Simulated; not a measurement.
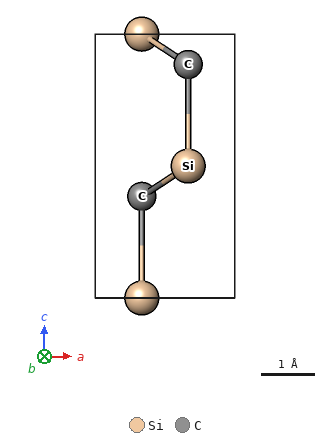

**Figure 1.** The input geometry (ball-and-stick view of the cell of the calculation, along the b axis). Near neighbours in the crystal (not all of them lie inside the picture): Si has 4 C at 1.87 to 1.94 Å; C has 4 Si at 1.87 to 1.94 Å.

SiC: geometry relaxation

SiC (4 atoms in the cell), computed with DFT PBE, scalar-relativistic, plane waves, PAW, no spin polarisation.

The structure derives from an entry of the Crystallography Open Database.

**Input**
```yaml
crystal:
  lattice:
    - [3.076, 0.0, 0.0]
    - [-1.538, 2.663894142, 0.0]
    - [0.0, 0.0, 5.048]
  atoms:
    - { symbol: Si, position: [0.3333333333, 0.6666666667, 0.0] }
    - { symbol: Si, position: [0.6666666667, 0.3333333333, 0.5] }
    - { symbol: C, position: [0.3333333333, 0.6666666667, 0.385] }
    - { symbol: C, position: [0.6666666667, 0.3333333333, 0.885] }
basis:
  ecutwfc: 420
  ecutrho_ratio: 4
kpoints:
  mp_grid: { grid: [14, 14, 8] }
hamiltonian:
  xc: pbe
scf:
  occupations: { method: gaussian, width: 0.05 }
output:
  forces: true
  stress: true
  eigenvalues: true
relax:
  f_tol: 0.01
  max_steps: 40
  cell: { stress_tol: 0.1, fix: [volume] }
```

Run as:
```bash
dft run input.yaml --threads 4 --pin off --max-ram 10240MiB --backend cpu --events-out ev --progress --plain --runs-dir out
```

**Output**
```
Engine: dft, aarch64-unknown-linux-gnu
Pseudopotentials: kind: paw
Pseudopotential: Si, paw, valence charge 4, recommended cutoff 420 eV (normal), Si.paw
Pseudopotential: C, paw, valence charge 4, recommended cutoff 420 eV (normal), C.paw
Functional definition: PBE
  parameter kappa = 0.804
  parameter beta = 0.06672455060314922
  exchange = pbe_x(kappa = kappa, mu = beta*pi^2/3)
  correlation = pbe_c(beta = beta)
Crystal: 4 atoms, lattice volume = 41.364 Å³
Basis set: ecut = 420 eV, 785 PW (Γ), exchange–correlation on 48×48×72 points (8 copies of the dense FFT grid, shifted against one another)
Bands: 12, of which v1, the nominal top of the filled ones, is band 8 counted from 1 (7 counted from 0)
Symmetry: 12 space group operations
Space group: P63mc (ITA 186), of the structure as read, at distance tolerance 3.5e-5 Å
k-points: 120 of 1568 (time reversal used)
Non-local potential: Si, projectors of the file, l = 0: 2, l = 1: 2, l = 2: 2
Non-local potential: C, projectors of the file, l = 0: 2, l = 1: 2, l = 2: 1
PAW form: soft (Blöchl's): semilocal exchange-correlation on the pseudo side does not see the compensation charge
PAW one-centre angular grid: Si, 110 points (default); XC on 64 Gauss nodes
PAW one-centre angular grid: C, 110 points (default); XC on 64 Gauss nodes
Initial density: superposition of atomic densities (neutral atoms: chi_scale 0, normalization atom), corrected by the library's trained network
Initial wavefunctions: pseudopotential atomic-orbital guess
Functional: x = pbe(κ = 0.804, μ = 0.2195149727645171), c = pbe(β = 0.06672455060314922)
SCF iter   1: F=—  HF=-1774.266101 eV  |F-HF|=—  |Δ(HF+E_count)|=         —  Δρ=2.44e-3  dr2=2.63e-3  ethr=1.77e-3  ⟨swp⟩=5.2  Hψ=9443  notcnv=0
preconditioner: auto → none  [insulator: Δε(μ)=2.383 eV  Ē_g=11.907 eV  σ=0.050 eV  W_gap=1.00  n_scr=2 (ndim 8)  ℏωp=23.1 eV  f_vac=0.000  D(μ)=0.00/eV (n_scr^D=0)  ε∞_Penn≈4.8]
SCF iter   2: F=—  HF=-1774.266049 eV  |F-HF|=—  |Δ(HF+E_count)|=   5.22e-5  Δρ=8.83e-4  dr2=1.92e-4  ethr=1.64e-5  ⟨swp⟩=2.3  Hψ=3380  notcnv=0
SCF iter   3: F=—  HF=-1774.266079 eV  |F-HF|=—  |Δ(HF+E_count)|=   3.01e-5  Δρ=3.82e-4  dr2=2.49e-5  ethr=1.20e-6  ⟨swp⟩=2.0  Hψ=2193  notcnv=0
SCF iter   4: F=—  HF=-1774.266109 eV  |F-HF|=—  |Δ(HF+E_count)|=   2.93e-5  Δρ=6.62e-5  dr2=8.73e-7  ethr=1.56e-7  ⟨swp⟩=2.5  Hψ=2356  notcnv=0
iter 5 did not close the SCF: its close was put off for the readings that it lacked (scf_convergence_deferred on its scf_iter line)
SCF iter   5: F=-1774.266110 eV  HF=-1774.266110 eV  |F-HF|=1.48e-8  |Δ(HF+E_count)|=   1.38e-6  Δρ=6.48e-6  dr2=7.89e-9  ethr=5.46e-9  ⟨swp⟩=2.2  Hψ=2394  notcnv=0
SCF iter   6: F=-1774.266110 eV  HF=-1774.266110 eV  |F-HF|=1.81e-10  |Δ(HF+E_count)|=   1.68e-8  Δρ=7.88e-7  dr2=1.53e-10  ethr=4.93e-11  ⟨swp⟩=2.0  Hψ=4903  notcnv=0
SCF 1 converged in 6 iterations: F = -1774.266110 eV  dr2 = 1.53e-10
  greatest PAW one-centre occupation: 0.646 electrons in one spin orbital (limit 2), on the C atom at site 3 (counted from 0), in its partial waves of l = 0
relax step   1: F+E_penalty+E_count = -1774.26610992 eV  Δ(F+E_penalty+E_count) = +0.000e0 eV  max|allowed force component| = 7.526e-1 eV/Å  Δτ_max = 0.0000 Å  P = +3.696 GPa  Ω = 41.364 Å³  fix = [volume]  reactions: volume +3.696 GPa  (6 SCF iters, dr2 threshold 1.00e-7 eV, accepted)
Initial density: handed on by an earlier stage of this run
Initial wavefunctions: those handed on with the density
iter 1 solved again at ethr=1.17e-5 eV; its pass at ethr=3.10e-3 eV (dr2=1.88e-3 eV) is discarded
SCF iter   1: F=—  HF=-1774.287880 eV  |F-HF|=—  |Δ(HF+E_count)|=         —  Δρ=2.32e-3  dr2=1.93e-3  ethr=1.17e-5  ⟨swp⟩=2.5  Hψ=9903  notcnv=0
preconditioner: auto → none  [insulator: Δε(μ)=2.452 eV  Ē_g=11.917 eV  σ=0.050 eV  W_gap=1.00  n_scr=2 (ndim 8)  ℏωp=23.1 eV  f_vac=0.000  D(μ)=0.00/eV (n_scr^D=0)  ε∞_Penn≈4.8]
SCF iter   2: F=—  HF=-1774.287288 eV  |F-HF|=—  |Δ(HF+E_count)|=   5.92e-4  Δρ=8.27e-4  dr2=1.70e-4  ethr=1.17e-5  ⟨swp⟩=2.3  Hψ=2355  notcnv=0
SCF iter   3: F=—  HF=-1774.287249 eV  |F-HF|=—  |Δ(HF+E_count)|=   3.84e-5  Δρ=2.05e-4  dr2=6.58e-6  ethr=1.06e-6  ⟨swp⟩=2.3  Hψ=2396  notcnv=0
SCF iter   4: F=—  HF=-1774.287253 eV  |F-HF|=—  |Δ(HF+E_count)|=   3.45e-6  Δρ=5.92e-5  dr2=1.50e-6  ethr=2.50e-9  ⟨swp⟩=6.7  Hψ=7986  notcnv=0
SCF iter   5: F=-1774.287252 eV  HF=-1774.287252 eV  |F-HF|=2.74e-9  |Δ(HF+E_count)|=   4.40e-7  Δρ=5.35e-6  dr2=5.94e-9  ethr=2.50e-9  ⟨swp⟩=5.8  Hψ=7084  notcnv=0
SCF 2 converged in 5 iterations: F = -1774.287252 eV  dr2 = 5.94e-9
relax step   2: F+E_penalty+E_count = -1774.28725247 eV  Δ(F+E_penalty+E_count) = -2.114e-2 eV  max|allowed force component| = 4.426e-1 eV/Å  Δτ_max = 0.0123 Å  P = +3.631 GPa  Ω = 41.364 Å³  energy of the carried Pulay correction = +2.477e-17 eV  fix = [volume]  reactions: volume +3.631 GPa  (5 SCF iters, dr2 threshold 4.00e-7 eV, accepted)
iter 1 solved again at ethr=1.81e-4 eV; its pass at ethr=3.10e-3 eV (dr2=2.90e-2 eV) is discarded
SCF iter   1: F=—  HF=-1774.279461 eV  |F-HF|=—  |Δ(HF+E_count)|=         —  Δρ=9.25e-3  dr2=2.96e-2  ethr=1.81e-4  ⟨swp⟩=1.0  Hψ=11225  notcnv=0
preconditioner: auto → none  [insulator: Δε(μ)=2.289 eV  Ē_g=11.923 eV  σ=0.050 eV  W_gap=1.00  n_scr=2 (ndim 8)  ℏωp=23.1 eV  f_vac=0.000  D(μ)=0.00/eV (n_scr^D=0)  ε∞_Penn≈4.8]
SCF iter   2: F=—  HF=-1774.267077 eV  |F-HF|=—  |Δ(HF+E_count)|=   1.24e-2  Δρ=2.98e-3  dr2=2.30e-3  ethr=1.81e-4  ⟨swp⟩=2.9  Hψ=2801  notcnv=0
SCF iter   3: F=—  HF=-1774.266232 eV  |F-HF|=—  |Δ(HF+E_count)|=   8.45e-4  Δρ=5.36e-4  dr2=5.19e-5  ethr=1.44e-5  ⟨swp⟩=2.5  Hψ=2360  notcnv=0
SCF iter   4: F=—  HF=-1774.266161 eV  |F-HF|=—  |Δ(HF+E_count)|=   7.08e-5  Δρ=1.86e-4  dr2=1.29e-5  ethr=3.24e-7  ⟨swp⟩=2.0  Hψ=2354  notcnv=0
SCF iter   5: F=-1774.266158 eV  HF=-1774.266158 eV  |F-HF|=2.94e-8  |Δ(HF+E_count)|=   3.16e-6  Δρ=2.35e-5  dr2=1.53e-7  ethr=2.50e-9  ⟨swp⟩=4.0  Hψ=7360  notcnv=0
SCF 3 converged in 5 iterations: F = -1774.266158 eV  dr2 = 1.53e-7
  greatest PAW one-centre occupation: 0.646 electrons in one spin orbital (limit 2), on the C atom at site 2 (counted from 0), in its partial waves of l = 0
relax step   3: F+E_penalty+E_count = -1774.26615795 eV  Δ(F+E_penalty+E_count) = +2.109e-2 eV  max|allowed force component| = 5.556e-1 eV/Å  Δτ_max = 0.0186 Å  P = +3.648 GPa  Ω = 41.364 Å³  energy of the carried Pulay correction = +2.477e-17 eV  fix = [volume]  (5 SCF iters, dr2 threshold 4.00e-7 eV, rejected (line search))
iter 1 solved again at ethr=6.53e-5 eV; its pass at ethr=3.10e-3 eV (dr2=1.04e-2 eV) is discarded
SCF iter   1: F=—  HF=-1774.307011 eV  |F-HF|=—  |Δ(HF+E_count)|=         —  Δρ=5.48e-3  dr2=1.03e-2  ethr=6.53e-5  ⟨swp⟩=1.0  Hψ=10537  notcnv=0
preconditioner: auto → none  [insulator: Δε(μ)=2.398 eV  Ē_g=11.919 eV  σ=0.050 eV  W_gap=1.00  n_scr=2 (ndim 8)  ℏωp=23.1 eV  f_vac=0.000  D(μ)=0.00/eV (n_scr^D=0)  ε∞_Penn≈4.8]
SCF iter   2: F=—  HF=-1774.302685 eV  |F-HF|=—  |Δ(HF+E_count)|=   4.33e-3  Δρ=1.83e-3  dr2=8.66e-4  ethr=6.45e-5  ⟨swp⟩=2.2  Hψ=2367  notcnv=0
SCF iter   3: F=—  HF=-1774.302360 eV  |F-HF|=—  |Δ(HF+E_count)|=   3.25e-4  Δρ=3.16e-4  dr2=1.79e-5  ethr=5.41e-6  ⟨swp⟩=2.6  Hψ=2365  notcnv=0
SCF iter   4: F=—  HF=-1774.302298 eV  |F-HF|=—  |Δ(HF+E_count)|=   6.19e-5  Δρ=1.09e-4  dr2=3.92e-6  ethr=1.12e-7  ⟨swp⟩=2.0  Hψ=2372  notcnv=0
SCF iter   5: F=—  HF=-1774.302300 eV  |F-HF|=—  |Δ(HF+E_count)|=   2.03e-6  Δρ=1.77e-5  dr2=7.16e-8  ethr=2.45e-8  ⟨swp⟩=2.0  Hψ=2253  notcnv=0
SCF iter   6: F=—  HF=-1774.302299 eV  |F-HF|=—  |Δ(HF+E_count)|=   1.65e-6  Δρ=1.90e-6  dr2=7.23e-10  ethr=4.48e-10  ⟨swp⟩=2.5  Hψ=2367  notcnv=0
SCF iter   7: F=-1774.302299 eV  HF=-1774.302299 eV  |F-HF|=4.09e-12  |Δ(HF+E_count)|=  7.76e-10  Δρ=1.75e-7  dr2=6.10e-12  ethr=1.00e-12  ⟨swp⟩=4.7  Hψ=5102  notcnv=0
SCF 4 converged in 7 iterations: F = -1774.302299 eV  dr2 = 6.10e-12
  greatest PAW one-centre occupation: 0.645 electrons in one spin orbital (limit 2), on the C atom at site 3 (counted from 0), in its partial waves of l = 0
relax step   4: F+E_penalty+E_count = -1774.30229853 eV  Δ(F+E_penalty+E_count) = -1.505e-2 eV  max|allowed force component| = 1.517e-4 eV/Å  Δτ_max = 0.0108 Å  P = +3.417 GPa  Ω = 41.364 Å³  energy of the carried Pulay correction = -3.716e-17 eV  fix = [volume]  reactions: volume +3.417 GPa  (7 SCF iters, accepted)
Initial wavefunctions: pseudopotential atomic-orbital guess (no wavefunctions were taken with the density)
iter 1 solved again at ethr=5.19e-8 eV; its pass at ethr=3.10e-3 eV (dr2=8.30e-6 eV) is discarded
SCF iter   1: F=—  HF=-1774.302361 eV  |F-HF|=—  |Δ(HF+E_count)|=         —  Δρ=3.80e-6  dr2=2.76e-9  ethr=5.19e-8  ⟨swp⟩=3.2  Hψ=13736  notcnv=0
preconditioner: auto → none  [insulator: Δε(μ)=2.363 eV  Ē_g=11.920 eV  σ=0.050 eV  W_gap=1.00  n_scr=2 (ndim 8)  ℏωp=23.1 eV  f_vac=0.000  D(μ)=0.00/eV (n_scr^D=0)  ε∞_Penn≈4.8]
SCF iter   2: F=—  HF=-1774.302300 eV  |F-HF|=—  |Δ(HF+E_count)|=   6.18e-5  Δρ=2.33e-6  dr2=1.40e-9  ethr=1.73e-11  ⟨swp⟩=3.1  Hψ=3340  notcnv=0
SCF iter   3: F=—  HF=-1774.302300 eV  |F-HF|=—  |Δ(HF+E_count)|=  2.04e-10  Δρ=1.42e-6  dr2=4.01e-10  ethr=8.73e-12  ⟨swp⟩=1.8  Hψ=1985  notcnv=0
SCF iter   4: F=—  HF=-1774.302300 eV  |F-HF|=—  |Δ(HF+E_count)|=  6.59e-12  Δρ=9.99e-7  dr2=1.81e-10  ethr=1.00e-12  ⟨swp⟩=4.2  Hψ=4796  notcnv=0
SCF iter   5: F=-1774.302300 eV  HF=-1774.302300 eV  |F-HF|=4.55e-13  |Δ(HF+E_count)|=  2.23e-11  Δρ=1.99e-7  dr2=6.32e-12  ethr=1.00e-12  ⟨swp⟩=4.0  Hψ=4744  notcnv=0
SCF 5 converged in 5 iterations: F = -1774.302300 eV  dr2 = 6.32e-12
relax step   5: F+E_penalty+E_count = -1774.30229964 eV  Δ(F+E_penalty+E_count) = -1.107e-6 eV  max|allowed force component| = 1.588e-4 eV/Å  Δτ_max = 0.0000 Å  P = +3.418 GPa  Ω = 41.364 Å³  fix = [volume]  reactions: volume +3.418 GPa  stress off target by 2.59e-2 GPa on what of the cell is left free  SCF on the basis re-selected at this cell (its energy is not comparable with the rows above)  (5 SCF iters)
```

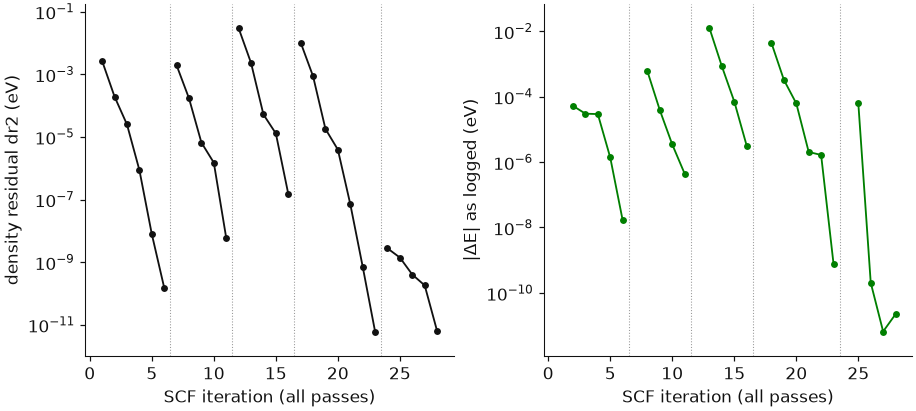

**Figure 2.** Convergence of the self-consistent field: density residual dr2 and size of the energy change against the SCF iteration. The dotted lines part the SCF passes of the relaxation: geometry steps, rejected trials and re-solves on a re-selected basis. The 5 passes take 5 to 7 iterations each, 28 in all.

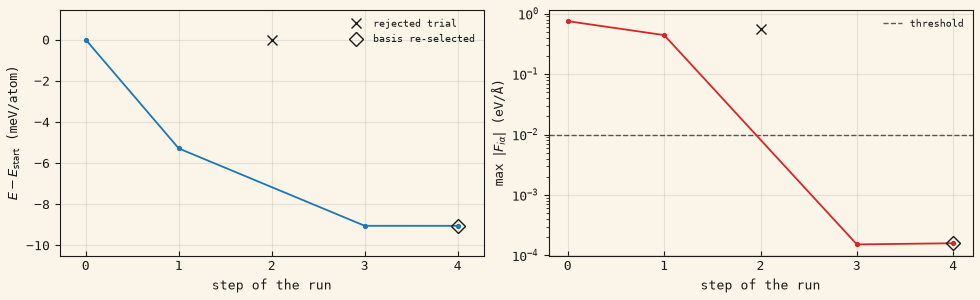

**Figure 3.** Progress of the relaxation, step by step (the first geometry is step 0 here and step 1 in the log).

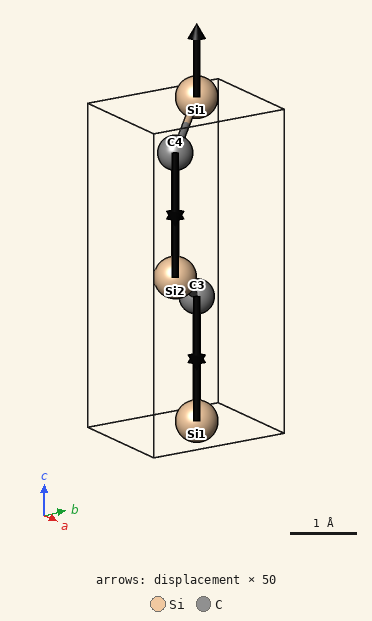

**Figure 4.** The starting structure with the displacements as black arrows, magnified 50 times (ball-and-stick view of the cell of the calculation, seen slightly off an axis). The largest moves, 0.023 Å, are those of Si1, Si2, C3 and C4. Largest moves by element: C 0.023 Å, Si 0.023 Å. The cell stays as it was. Among the contacts that change: Si1–C3 1.943 → 1.897 Å, Si1–C4 1.868 → 1.883 Å. The space group stays P6_3mc (No. 186). After 3 geometry steps the energy has fallen by 9.0 meV per atom. The largest force component goes from 0.75 to 0.00016 eV/Å. The pressure goes from 3.70 to 3.42 GPa. The line search rejected the trial step at point 2 (counted from 0) and went back. A last SCF at the same geometry on a re-selected plane-wave basis shifts the energy by next to nothing (0.0 meV per atom). (Atoms are counted from 1 in the order of the input.)

```
basis re-selected at this cell: Δ(F+E_penalty+E_count) = -1.107e-6 eV, ΔP = +0.001 GPa vs the last step (what re-selecting the basis moved, of the pressure what is left beyond the Pulay correction that the steps carried, after the strain that the cell walked since its last selection, with what the two solves' SCF thresholds leave and, on support functions, any second-order correction that the steps lacked; it is no measure of the basis error at this ecutwfc). This SCF's stress stands 2.59e-2 GPa from its target on what of the cell is left free (relax.cell.stress_tol is 1.00e-1 GPa) and its largest allowed force component is 1.59e-4 eV/Å (relax.f_tol is 1.00e-2 eV/Å): within both
SCF converged after 5 iterations
Free energy (F): -1774.302300 eV
Harris-Foulkes:  -1774.302300 eV  (|F-HF|=4.55e-13)
Internal energy: -1774.302300 eV  (E = F + TS)
E sigma→0 (E₀):  -1774.302300 eV
Fermi energy:    10.813035 eV
--- Per-component energies (eV) ---
  E_band       = 57.546011
  E_kinetic    = 271.642648
  E_local      = -210.539990  (includes V_loc(G=0)·N_el)
  E_nonlocal   = 103.666983
  E_hartree    = 65.030985
  E_xc         = -211.101107
  E_vxc        = -218.865462  (∫ρ·V_xc dr)
  E_paw        = -1224.168489  (= ΣΔE_a)
  E_vpaw       = -18.420167  (= ΣTr[D̂ρ^β])
  E_aug_tail   = 0.000027  (compensation charges beyond the density's cutoff)
  E_ewald      = -568.833356
  E_smearing   = -0.000000  (= −TS)
  E_closure    = 0.000000  (closes the sum)
  Σ components = -1774.302300   (vs F -1774.302300, Δ=0.00e0)
--- Forces (eV/Å), atoms counted from 1 ---
  atom   1  Si    -0.00000000    -0.00000000     0.00015903
  atom   2  Si     0.00000000     0.00000000     0.00015903
  atom   3  C     -0.00000000    -0.00000000    -0.00015866
  atom   4  C      0.00000000     0.00000000    -0.00015866
  max |Σ_I F_I| component: 7.54e-7 eV/Å
--- Stress (GPa, compression-positive) ---
        3.405075       0.000000       0.000000
       -0.000000       3.405075      -0.000000
        0.000000      -0.000000       3.443863
  P = ⅓ Tr σ = 3.4180 GPa (34.180 kbar)
--- Band table (eV; the first three rows and the last of 120) ---
  k-point 0: bands = ["-5.9369", "-2.3682", "0.9352", "8.3148", "8.3148", "9.5233", "9.6320", "9.6320", "14.4273", "15.8295", "16.2995", "16.2995"]
  k-point 1: bands = ["-5.8604", "-2.7008", "1.3920", "8.3577", "8.3577", "9.0915", "9.5730", "9.5730", "14.4983", "16.1520", "16.3232", "16.3232"]
  k-point 2: bands = ["-5.6323", "-3.3862", "2.4454", "8.0219", "8.4826", "8.4826", "9.4102", "9.4102", "14.7097", "16.4202", "16.4202", "16.6449"]
  k-point 119: bands = ["-1.1954", "-1.1954", "1.8676", "1.8676", "4.1290", "4.1290", "7.8785", "7.8785", "14.5997", "14.5997", "15.7973", "15.7973"]
--- Relaxed structure (4 steps of the walk, 3 accepted, 1 SCFs on fresh bases) ---
  F+E_penalty+E_count = -1774.30229964 eV   max|allowed force component| = 1.588e-4 eV/Å   (the final SCF, on the basis selected at the relaxed cell)
  cell:  # Å, volume = 41.3640 Å³
    - [3.0761925635243355, 0.0, 5.709937422259849e-35]
    - [-1.5380962817621677, 2.6640609069448504, -1.2744870434522849e-34]
    - [9.370534495380093e-35, -1.8741068990760187e-34, 5.0473680302220805]
  atoms:
    - { symbol: Si, position: [0.3333333333333333, 0.6666666666666666, 0.0045848965440738595] }
    - { symbol: Si, position: [0.6666666666666665, 0.3333333333333333, 0.5045848965440737] }
    - { symbol: C, position: [0.3333333333333333, 0.6666666666666666, 0.3804151034559261] }
    - { symbol: C, position: [0.6666666666666665, 0.3333333333333333, 0.8804151034559259] }
```

**Trajectory as extended XYZ (Å, eV, eV/Å), 5 frames, from step=1 to step=5**
```
4
Lattice="3.0760 0.0000 0.0000 -1.5380 2.6639 0.0000 0.0000 0.0000 5.0480" Properties=species:S:1:pos:R:3:forces:R:3 step=1 energy=-1774.26611 pressure_GPa=3.70
Si    0.0000    1.7759    0.0000    0.0000   0.0000   0.7526
Si    1.5380    0.8880    2.5240    0.0000   0.0000   0.7526
C     0.0000    1.7759    1.9435    0.0000   0.0000  -0.7526
C     1.5380    0.8880    4.4675    0.0000   0.0000  -0.7526
4
Lattice="3.0674 0.0000 0.0000 -1.5337 2.6564 0.0000 0.0000 0.0000 5.0764" Properties=species:S:1:pos:R:3:forces:R:3 step=2 energy=-1774.28725 pressure_GPa=3.63
Si    0.0000    1.7709    0.0124    0.0000   0.0000   0.4426
Si    1.5337    0.8855    2.5506    0.0000   0.0000   0.4426
C     0.0000    1.7709    1.9420    0.0000   0.0000  -0.4426
C     1.5337    0.8855    4.4802    0.0000   0.0000  -0.4426
4
Lattice="3.0988 0.0000 0.0000 -1.5494 2.6837 0.0000 0.0000 0.0000 4.9739" Properties=species:S:1:pos:R:3:forces:R:3 step=3 energy=-1774.26616 pressure_GPa=3.65 accepted=F
Si    0.0000    1.7891    0.0305    0.0000   0.0000  -0.5557
Si    1.5494    0.8946    2.5174    0.0000   0.0000  -0.5557
C     0.0000    1.7891    1.8844    0.0000   0.0000   0.5556
C     1.5494    0.8946    4.3714    0.0000   0.0000   0.5556
4
Lattice="3.0762 0.0000 0.0000 -1.5381 2.6641 0.0000 0.0000 0.0000 5.0474" Properties=species:S:1:pos:R:3:forces:R:3 step=4 energy=-1774.30230 pressure_GPa=3.42
Si    0.0000    1.7760    0.0231    0.0000   0.0000   0.0002
Si    1.5381    0.8880    2.5468    0.0000   0.0000   0.0002
C     0.0000    1.7760    1.9201    0.0000   0.0000  -0.0001
C     1.5381    0.8880    4.4438    0.0000   0.0000  -0.0001
4
Lattice="3.0762 0.0000 0.0000 -1.5381 2.6641 0.0000 0.0000 0.0000 5.0474" Properties=species:S:1:pos:R:3:forces:R:3 step=5 energy=-1774.30230 pressure_GPa=3.42
Si    0.0000    1.7760    0.0231    0.0000   0.0000   0.0002
Si    1.5381    0.8880    2.5468    0.0000   0.0000   0.0002
C     0.0000    1.7760    1.9201    0.0000   0.0000  -0.0002
C     1.5381    0.8880    4.4438    0.0000   0.0000  -0.0002
```

**Summary**

```json
{"quantity": "outcome", "value": "converged"}
{"quantity": "space group (tolerance 0.01 Å)", "value": "P6₃mc (186)"}
{"quantity": "electrons treated", "value": "16"}
{"quantity": "free energy", "value": "−1774.3023 eV"}
{"quantity": "Fermi energy", "value": "10.813 eV"}
{"quantity": "gap on the k-point mesh", "value": "2.36 eV"}
{"quantity": "pressure", "value": "3.42 GPa"}
{"quantity": "final volume", "value": "41.36 Å³"}
{"quantity": "largest force (length of the vector) at the end", "value": "under 0.001 eV/Å"}
{"quantity": "final cell", "value": "a = 3.076 Å, b = 3.076 Å, c = 5.047 Å, α = 90.00°, β = 90.00°, γ = 120.00°"}
{"quantity": "hardware", "value": "4 threads of Arm Neoverse V1, 24 GiB of memory available, shared host"}
{"quantity": "wall time", "value": "12 s (CPU time 44 s)"}
{"quantity": "peak memory", "value": "0.4 GiB"}
```
